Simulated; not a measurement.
# Infrared spectrum of AlN from first principles

AlN, hexagonal, space group P6₃mc (No. 186), with a = 3.080 Å and c = 4.929 Å. Zone-centre modes computed with LDA by linear response (a plane-wave cutoff of 980 eV and 9 × 9 × 4 k-points). Each line is drawn with a width of 12 cm⁻¹, chosen for the plot; the lines are those of transverse modes, and the longitudinal ones of polar modes lie higher.

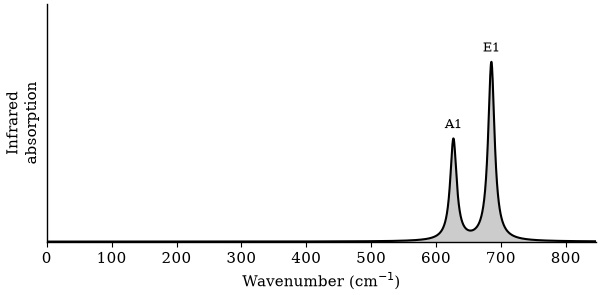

Of the 12 modes at the zone centre three are acoustic. The other 9 lie at six frequencies. In the infrared spectrum the E1 mode at 685.3 cm⁻¹ is the strongest.

Run time: 27 s on 4 threads of Arm Neoverse V2, shared host (DFPT phonons, LDA, AlN, 4 atoms, k-mesh 9×9×4, cutoff 979.6 eV).
